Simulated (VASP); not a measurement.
# TiSi2: P into a neighbouring Ti vacancy, part 2 of 5

How hard is this move in TiSi2: P into a neighbouring Ti vacancy? Both ends are relaxed first, then a band of images between them. The start is a computed cell from the Materials Project.

VASP 6.6.1, plane waves and PAW; the level of theory is named at each step.

So far. Step 2 (Relax the host): The run ended after 7 ionic steps, 0.018 eV below its first step, once forces and stress met EDIFFG = -0.02.

## 3. Relax the start

This step: PBEsol; plane waves and PAW (Ti, P, Si) (VASP 6.6.1).

System of this step: Ti6Si16P. The cell holds 23 atoms: 6 Ti, 1 P and 16 Si. Cell: a = 7.762 Å, b = 7.762 Å, c = 7.034 Å, α = 76.9°, β = 76.9°, γ = 118.4°. It derives from TiSi2. Nearest the centre at fractional (0.750, 0.750, 0.125): P7 at 1.63 Å, Si19 at 2.10 Å, Si22 at 2.10 Å, Si23 at 2.10 Å, Si18 at 2.12 Å, Ti3 at 3.00 Å, Ti5 at 3.01 Å, Si16 at 3.29 Å.

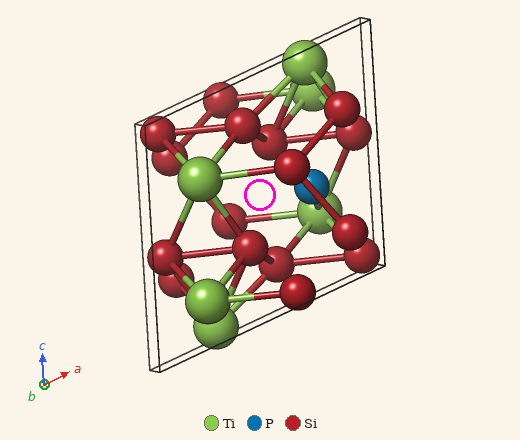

The cell of this step (titanium green, phosphorus blue, silicon red). A ring marks the centre wherever it is empty.

A path needs two true minima; the start is relaxed with symmetry off.

Input file INCAR:

```
SYSTEM = Ti6Si16P
PREC = Normal
ENCUT = 280
EDIFF = 1E-05
NELM = 120
ISMEAR = 1
SIGMA = 0.15
LREAL = Auto
ALGO = Fast
GGA = PS
NBANDS = 69
LASPH = .TRUE.
LORBIT = 11
LWAVE = .FALSE.
LCHARG = .FALSE.
KPAR = 3
IBRION = 2
NSW = 60
ISIF = 2
EDIFFG = -0.05
POTIM = 0.4
MAXMIX = 40
ISYM = 0
```

Input file POSCAR:

```
Ti6Si16P
1.0
    1.7584946145      6.6672545977      3.5636577142
    1.7584946145     -6.6672545977      3.5636577142
    7.0339784580      0.0000000000      0.0000000000
Ti P Si
6 1 16
Direct
    0.5248476997      0.7270067830      0.6880189931
    0.0252986280      0.2272065204      0.4331683924
    0.0245827687      0.2274632886      0.9354617445
    0.9788886242      0.7741796446      0.5625692518
    0.4757146391      0.2715796055      0.3110824487
    0.4765507736      0.2718078974      0.8146130563
    0.9769489537      0.7730967420      0.0602653436
    0.8792661264      0.3763838231      0.1853038795
    0.8711765281      0.3778426140      0.6800364548
    0.3754304916      0.8757891650      0.4359946545
    0.3717727435      0.8761080574      0.9440515377
    0.6283303677      0.1253908840      0.0673779835
    0.6234978019      0.1274420456      0.5608035427
    0.1217417010      0.6244238866      0.3137685673
    0.1238070145      0.6256414737      0.8124330332
    0.1836626576      0.0634959267      0.1884818448
    0.1872669576      0.0645337109      0.6887380612
    0.6847202788      0.5624655339      0.4358770392
    0.6859885430      0.5691436401      0.9387167077
    0.3122162160      0.4360221139      0.0628833703
    0.3126230365      0.4318647162      0.5640318930
    0.8139596109      0.9334208917      0.3100062351
    0.8114825165      0.9292641405      0.8154829585
```

Input file KPOINTS:

```
Automatic mesh
0
Gamma
3 3 3
0 0 0
```

The projector-augmented-wave data sets are Ti, P and Si (PBE family, release 64).

Command:

```bash
$ mpirun -np 3 vasp_std
```

The log of the run:

```text
[banner, memory and clock lines left out]
running    3 mpi-ranks, on    1 nodes
 distrk:  each k-point on    1 cores,    3 groups
 distr:  one band on    1 cores,    1 groups

 POSCAR found type information on POSCAR TiP Si
 POSCAR found :  3 types and      23 ions
 [... a notice as in an earlier step ...]

 LDA part: xc-table for (Slater+PW92), standard interpolation
 POSCAR, INCAR and KPOINTS ok, starting setup
 FFT: planning ... GRIDC
 FFT: planning ... GRID_SOFT
 FFT: planning ... GRID
 WAVECAR not read
 entering main loop
       N       E                     dE             d eps       ncg     rms          rms(c)
DAV:   1     0.350413134939E+03    0.35041E+03   -0.21381E+04  1932   0.710E+02
DAV:   2    -0.106649131962E+03   -0.45706E+03   -0.43028E+03  1932   0.206E+02
DAV:   3    -0.163909997683E+03   -0.57261E+02   -0.54276E+02  2688   0.673E+01
DAV:   4    -0.166208182391E+03   -0.22982E+01   -0.22677E+01  2488   0.145E+01
DAV:   5    -0.166258732160E+03   -0.50550E-01   -0.50427E-01  2520   0.226E+00    0.448E+01
RMM:   6    -0.156063036677E+03    0.10196E+02   -0.73264E+01  1935   0.304E+01    0.110E+01
RMM:   7    -0.154932077685E+03    0.11310E+01   -0.11279E+01  1932   0.138E+01    0.129E+01
RMM:   8    -0.155044717039E+03   -0.11264E+00   -0.56209E+00  1992   0.633E+00    0.265E+00
RMM:   9    -0.155007880677E+03    0.36836E-01   -0.13660E+00  1933   0.472E+00    0.339E+00
RMM:  10    -0.154957731373E+03    0.50149E-01   -0.44606E-01  1933   0.242E+00    0.293E+00
RMM:  11    -0.154928603113E+03    0.29128E-01   -0.16799E-01  1932   0.173E+00    0.853E-01
RMM:  12    -0.154936101388E+03   -0.74983E-02   -0.10591E-01  2025   0.714E-01    0.655E-01
RMM:  13    -0.154934784710E+03    0.13167E-02   -0.61159E-02  1932   0.981E-01    0.578E-01
RMM:  14    -0.154931872337E+03    0.29124E-02   -0.89821E-03  1932   0.398E-01    0.228E-01
RMM:  15    -0.154931818570E+03    0.53766E-04   -0.31106E-03  2096   0.128E-01    0.128E-01
RMM:  16    -0.154931775525E+03    0.43045E-04   -0.34819E-04  2012   0.512E-02    0.730E-02
RMM:  17    -0.154931725900E+03    0.49625E-04   -0.42999E-04  1934   0.692E-02    0.240E-02
RMM:  18    -0.154931735224E+03   -0.93238E-05   -0.14326E-04  1946   0.326E-02    0.220E-02
RMM:  19    -0.154931728990E+03    0.62336E-05   -0.52340E-05  1659   0.252E-02
   1 F= -.15493173E+03 E0= -.15493250E+03  d E =-.154932E+03
 curvature:   0.00 expect dE= 0.000E+00 dE for cont linesearch  0.000E+00
 trial: gam= 0.00000 g(F)=  0.291E+00 g(S)=  0.000E+00 ort = 0.000E+00 (trialstep = 0.100E+01)
 search vector abs. value=  0.291E+00
 bond charge predicted
       N       E                     dE             d eps       ncg     rms          rms(c)
DAV:   1    -0.155145730430E+03   -0.21400E+00   -0.37891E+00  2240   0.537E+00    0.764E-01
RMM:   2    -0.155164335870E+03   -0.18605E-01   -0.25483E-01  1932   0.206E+00    0.749E-01
RMM:   3    -0.155169170212E+03   -0.48343E-02   -0.60790E-02  1956   0.902E-01    0.620E-01
RMM:   4    -0.155163825850E+03    0.53444E-02   -0.18079E-02  1936   0.571E-01    0.259E-01
RMM:   5    -0.155164242054E+03   -0.41620E-03   -0.97570E-03  1976   0.314E-01    0.150E-01
RMM:   6    -0.155163781584E+03    0.46047E-03   -0.27948E-03  1938   0.218E-01    0.646E-02
RMM:   7    -0.155163877438E+03   -0.95854E-04   -0.10898E-03  2042   0.884E-02    0.421E-02
RMM:   8    -0.155163876545E+03    0.89253E-06   -0.18972E-04  2019   0.414E-02    0.176E-02
RMM:   9    -0.155163880690E+03   -0.41446E-05   -0.35820E-05  1507   0.192E-02
   2 F= -.15516388E+03 E0= -.15516464E+03  d E =-.232152E+00
[... from here on, the cycles between the ionic steps are left out ...]
   3 F= -.15530008E+03 E0= -.15530051E+03  d E =-.368355E+00
   4 F= -.15544302E+03 E0= -.15544354E+03  d E =-.142934E+00
   5 F= -.15549278E+03 E0= -.15549320E+03  d E =-.192697E+00
   6 F= -.15557663E+03 E0= -.15557650E+03  d E =-.838458E-01
   7 F= -.15565212E+03 E0= -.15565081E+03  d E =-.159340E+00
   8 F= -.15571260E+03 E0= -.15571128E+03  d E =-.604745E-01
   9 F= -.15582513E+03 E0= -.15582425E+03  d E =-.173010E+00
  10 F= -.15595741E+03 E0= -.15595693E+03  d E =-.132283E+00
  11 F= -.15609678E+03 E0= -.15609702E+03  d E =-.271646E+00
  12 F= -.15620771E+03 E0= -.15620825E+03  d E =-.110930E+00
  13 F= -.15624529E+03 E0= -.15624621E+03  d E =-.148513E+00
  14 F= -.15630774E+03 E0= -.15630899E+03  d E =-.624499E-01
  15 F= -.15631910E+03 E0= -.15632057E+03  d E =-.738101E-01
  16 F= -.15634853E+03 E0= -.15635050E+03  d E =-.294283E-01
  17 F= -.15634993E+03 E0= -.15635203E+03  d E =-.308281E-01
  18 F= -.15636185E+03 E0= -.15636418E+03  d E =-.119247E-01
  19 F= -.15636261E+03 E0= -.15636501E+03  d E =-.126838E-01
  20 F= -.15636661E+03 E0= -.15636914E+03  d E =-.399844E-02
  21 F= -.15636680E+03 E0= -.15636935E+03  d E =-.418673E-02
 curvature:  -2.04 expect dE=-0.198E-02 dE for cont linesearch -0.989E-05
 trial: gam= 0.35292 g(F)=  0.970E-03 g(S)=  0.000E+00 ort = 0.136E-03 (trialstep = 0.248E+01)
 search vector abs. value=  0.154E-02
 bond charge predicted
       N       E                     dE             d eps       ncg     rms          rms(c)
DAV:   1    -0.156367997467E+03   -0.12009E-02   -0.11228E-01  1962   0.959E-01    0.164E-01
RMM:   2    -0.156368290728E+03   -0.29326E-03   -0.52306E-03  1932   0.287E-01    0.185E-01
RMM:   3    -0.156368339190E+03   -0.48462E-04   -0.11710E-03  1935   0.132E-01    0.114E-01
RMM:   4    -0.156368333828E+03    0.53619E-05   -0.39557E-04  2040   0.753E-02    0.106E-01
RMM:   5    -0.156368339902E+03   -0.60745E-05   -0.90256E-05  1924   0.384E-02
  22 F= -.15636834E+03 E0= -.15637081E+03  d E =-.154063E-02
 trial-energy change:   -0.001541  1 .order   -0.001491   -0.002526   -0.000456
 step:   2.9488(harm=  3.0288)  dis= 0.00738  next Energy=  -156.368383 (dE=-0.158E-02)
 reached required accuracy - stopping structural energy minimisation
```

It took 3.5 min on 3 MPI ranks of Intel Xeon 6975P-C (Granite Rapids), shared host; peak memory 0.71 GiB.

Parts of OUTCAR (step 3):

```text
 Found     14 irreducible k-points:

   k-points           NKPTS =     14   k-points in BZ     NKDIM =     14   number of bands    NBANDS=     69

   dimension x,y,z NGX =    32 NGY =   32 NGZ =   30
   dimension x,y,z NGXF=    64 NGYF=   64 NGZF=   60

   ENCUT  =  280.0 eV  20.58 Ry    4.54 a.u.  10.59 10.59  9.60*2*pi/ulx,y,z

   NELECT =      93.0000    total number of electrons

 E-fermi :   8.1400

 k-point     1 :       0.0000    0.0000    0.0000
  band No.  band energies     occupation
    ...
     43       7.0339      2.00000
     44       7.2072      2.00000
     45       7.3010      2.00000
     46       7.5362      2.00000
     47       7.8985      2.04522
     48       8.3694     -0.05265
     49       9.1052     -0.00000
     50       9.1857     -0.00000
     51       9.2975     -0.00000
     52       9.3281     -0.00000
    ...

 k-point     2 :       0.3333   -0.0000    0.0000
  band No.  band energies     occupation
    ...
     43       7.3589      2.00000
     44       7.5175      2.00000
     45       7.7175      2.00050
     46       7.9625      2.07036
     47       8.1174      1.25153
     48       8.6167     -0.00007
     49       8.8016     -0.00000
     50       8.9615     -0.00000
     51       9.0763     -0.00000
     52       9.2201     -0.00000
    ...

  Total        1.1532088     -6.2147914     -3.1813699      1.0102038      0.4598797      0.8521738
  in kB        5.5277002    -29.7894911    -15.2493279      4.8422312      2.2043510      4.0847429
  external PRESSURE =     -13.1703729 kB  Pullay stress =       0.0000000 kB

  energy-cutoff  :      280.00
  volume of cell :      334.25
      direct lattice vectors                 reciprocal lattice vectors
     1.758494614  6.667254598  3.563657714     0.000000000  0.074993386  0.140305282
     1.758494614 -6.667254598  3.563657714     0.000000000 -0.074993386  0.140305282
     7.033978458  0.000000000  0.000000000     0.142167055  0.000000000 -0.070152641

 POSITION                                       TOTAL-FORCE (eV/Angst)
 -----------------------------------------------------------------------------------
      7.04037     -1.31598      4.39344        -0.026842     -0.001885      0.003415
      3.51429     -1.28244      0.88278         0.002658     -0.003485      0.007909
      7.03403     -1.29447      0.91389        -0.013103      0.023586     -0.020695
      7.02123      1.43513      6.24080         0.007773      0.007909     -0.001662
      3.49866      1.44452      2.62837        -0.010156      0.004444      0.001513
      7.04492      1.43049      2.70840        -0.006781      0.003603      0.010347
      3.51095      0.55169      6.22032        -0.003110      0.000560     -0.001702
      3.52103      3.27711      4.48878        -0.003833      0.009363     -0.001814
      7.01712      3.38188      4.48803         0.008038      0.016051     -0.005260
      5.26416     -3.23880      4.44738        -0.002708      0.009880      0.003364
      8.81898     -3.34974      4.44066         0.005131      0.000270     -0.010584
      1.76037      3.46440      2.66745        -0.005530      0.000307     -0.002925
      5.28067      3.37162      2.66334         0.003532     -0.000013     -0.014325
      3.50239     -3.21067      2.69090         0.001863     -0.009649     -0.000716
      7.03762     -3.32820      2.66664        -0.009660     -0.009728      0.001281
      1.70423      0.85005      0.84391         0.012156     -0.043815      0.018170
      5.32209      0.86157      0.85025        -0.004995     -0.007013     -0.007343
      5.18203      0.90525      4.52813         0.003218     -0.011461     -0.004636
      8.87851      0.89509      4.54770         0.003758     -0.007627      0.006243
      1.86200     -0.69362      2.73020         0.024409     -0.009762      0.016600
      5.15030     -0.73547      2.73565         0.001554      0.002091      0.011931
      5.25822     -1.02304      6.14239         0.000158      0.003984     -0.015593
      8.83179     -1.07491      6.12298         0.012470      0.022392      0.006481
 -----------------------------------------------------------------------------------
    total drift:                               -0.006111     -0.020025      0.005583

  FREE ENERGIE OF THE ION-ELECTRON SYSTEM (eV)
  ---------------------------------------------------
  free  energy   TOTEN  =      -156.3683399024 eV

  energy  without entropy=     -156.3757514284  energy(sigma->0) =     -156.37081041

 total charge
# of ion       s       p       d       tot
------------------------------------------
    1        0.431   0.664   2.821   3.916
    2        0.422   0.652   2.795   3.869
    3        0.420   0.653   2.795   3.867
    4        0.425   0.654   2.776   3.855
    5        0.428   0.667   2.818   3.913
    6        0.420   0.639   2.744   3.803
    7        1.094   1.383   0.000   2.477
    8        0.766   0.858   0.000   1.624
    9        0.764   0.882   0.000   1.646
   10        0.764   0.868   0.000   1.632
   11        0.772   0.842   0.000   1.614
   12        0.760   0.881   0.000   1.641
   13        0.761   0.878   0.000   1.640
   14        0.768   0.855   0.000   1.624
   15        0.769   0.865   0.000   1.634
   16        0.790   0.871   0.000   1.661
   17        0.787   0.855   0.000   1.642
   18        0.784   0.852   0.000   1.637
   19        0.785   0.856   0.000   1.641
   20        0.787   0.867   0.000   1.654
   21        0.785   0.850   0.000   1.635
   22        0.797   0.836   0.000   1.633
   23        0.797   0.829   0.000   1.626
--------------------------------------------------
tot         16.076  19.057  16.749  51.882

[... 1 part as in an earlier step ...]

[... 7 further parts left out ...]
```

CONTCAR:

```
Ti6Si16P
   1.00000000000000
     1.7584946145000000    6.6672545977000004    3.5636577142000001
     1.7584946145000000   -6.6672545977000004    3.5636577142000001
     7.0339784580000000    0.0000000000000000    0.0000000000000000
  Ti              P               Si
     6     1    16
Direct
     0.5177326634402429    0.7151122311405431    0.6926978246479695
     0.0276840721315446    0.2200331159585222    0.4376873196412400
     0.0311472546615706    0.2253008920148540    0.9358958569845366
     0.9832420106363332    0.7679913103359308    0.5603797125068984
     0.4771027365379003    0.2604442482104860    0.3130071732018462
     0.4872801985768767    0.2727255101267848    0.8115543300787017
     0.9141166022312410    0.8313701956038007    0.0627703778386566
     0.8755605970808684    0.3840375619371790    0.1856754089047129
     0.8833128566251324    0.3760753831158609    0.6827564091069506
     0.3811022620458432    0.8668797421494319    0.4363949933228053
     0.3718403598555071    0.8742565622959628    0.9422439567570889
     0.6340638050157377    0.1144499754765630    0.0631384558178524
     0.6265300716673644    0.1208317402471676    0.5638963843807363
     0.1367691025298774    0.6183270959497471    0.3091502624555555
     0.1245505034956490    0.6237365229288910    0.8134460415218876
     0.1821528136810211    0.0546571546440408    0.1830827678377724
     0.1839067351726944    0.0546821514875069    0.6969780203751929
     0.7032086656379246    0.5674334032383010    0.4190533370319536
     0.7051924137576274    0.5709401984290711    0.9431982526545769
     0.3310442143616615    0.4350784134875454    0.0731840361613994
     0.3286715193337251    0.4389815883602412    0.5402895103727891
     0.7850881888935980    0.9385304497508373    0.3166407001000273
     0.7784750312300783    0.9396976579107512    0.8260458616988562
```

This run has no spin polarisation. Its electron count is odd, so without a moment it is a metal by construction.

Step by step:

```tsv
step	energy less that of the first step (eV)	largest force (eV/Å)
1	0.0000	1.1289
2	-0.2322	0.7235
3	-0.3684	0.8031
4	-0.5113	0.6349
5	-0.5611	0.6584
6	-0.6449	0.7932
7	-0.7204	0.9081
8	-0.7809	0.9672
9	-0.8934	0.9721
10	-1.0257	0.8675
11	-1.1650	0.5711
12	-1.2760	0.4779
13	-1.3136	0.4384
14	-1.3760	0.3022
15	-1.3874	0.3006
16	-1.4168	0.2245
17	-1.4182	0.2046
18	-1.4301	0.0997
19	-1.4309	0.1017
20	-1.4349	0.0633
21	-1.4351	0.0660
22	-1.4366	0.0490
```

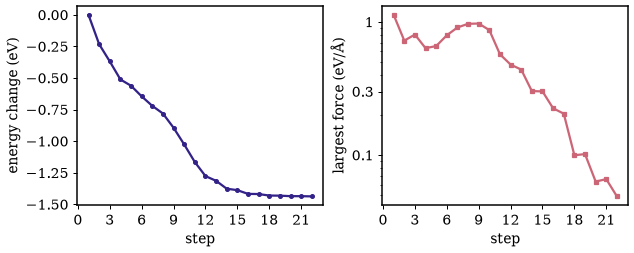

Energy and largest force along the relaxation.

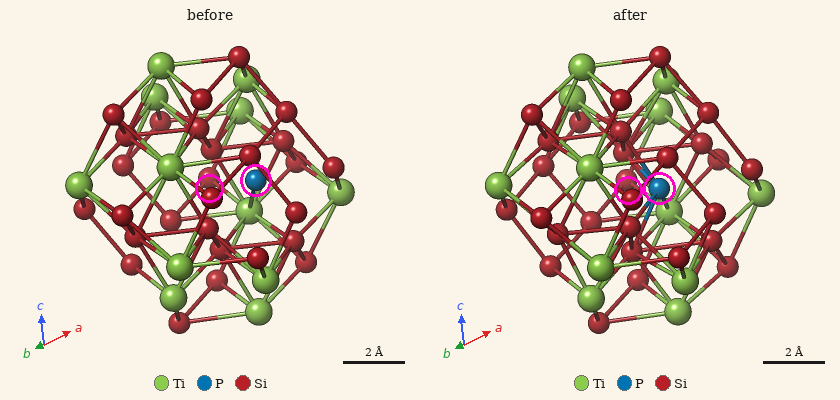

Before and after: the atoms that start within 5 Å of the centre. P7, which moves most, is ringed if it is among them. A ring with no atom in it marks the empty centre.

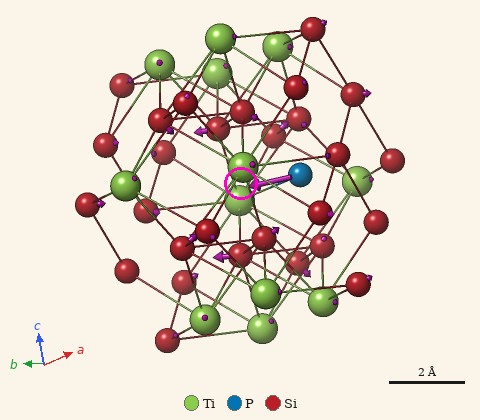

Displacements in the relaxation near the centre, exaggerated; the longest in the cell stands for 0.81 Å. A ring marks the centre wherever it is empty.

The atoms that moved most (Å):

```tsv
atom	dx	dy	dz	length
P7	0.010	-0.807	-0.016	0.808
Si23	0.035	-0.290	-0.080	0.303
Si22	0.005	-0.227	-0.085	0.242
Si20	0.104	0.132	0.064	0.180
Si21	-0.126	0.060	0.083	0.162
Si19	0.068	0.116	0.075	0.154
Si14	-0.017	0.141	0.032	0.145
Si18	-0.077	0.090	0.084	0.145
```

The relaxed structure:

```xyz
23
Lattice="1.7585 6.6673 3.5637 1.7585 -6.6673 3.5637 7.0340 0.0000 0.0000" Properties=species:S:1:pos:R:3 pbc="T T T"
Ti    7.0404   -1.3160    4.3934
Ti    3.5143   -1.2824    0.8828
Ti    7.0340   -1.2945    0.9139
Ti    7.0212    1.4351    6.2408
Ti    3.4987    1.4445    2.6284
Ti    7.0449    1.4305    2.7084
P     3.5110    0.5517    6.2203
Si    3.5210    3.2771    4.4888
Si    7.0171    3.3819    4.4880
Si    5.2642   -3.2388    4.4474
Si    8.8190   -3.3497    4.4407
Si    1.7604    3.4644    2.6674
Si    5.2807    3.3716    2.6633
Si    3.5024   -3.2107    2.6909
Si    7.0376   -3.3282    2.6666
Si    1.7042    0.8500    0.8439
Si    5.3221    0.8616    0.8502
Si    5.1820    0.9052    4.5281
Si    8.8785    0.8951    4.5477
Si    1.8620   -0.6936    2.7302
Si    5.1503   -0.7355    2.7357
Si    5.2582   -1.0230    6.1424
Si    8.8318   -1.0749    6.1230
```

Numbers from this step:

* electronic cycles: 181
* electrons: 93
* free energy (TOTEN): -156.3683 eV
* energy at zero smearing: -156.3708 eV
* Fermi energy: 8.14 eV

The run ended after 22 ionic steps, 1.437 eV below its first step, once the forces on the free atoms met EDIFFG = -0.05.

P moved by 0.81 Å, so this state is no longer the site that was set up, and the path will join the minima actually found.

(Part 2 of 5 ends here.)

[Lines on the potential files, build, host, timing and source positions are cut from VASP's logs without a mark.]

[Logs are printed without paths, hosts, clocks, repeated set-up lines and the standing remarks that a program may print on its own settings, such as how far it seeks lower states.]

[Hosts, paths, dates, database ids (printed as entryN), source tags and the programs' standing remarks are cut or masked in the printed files.]

[Runs that stopped without an error message from VASP are left out.]
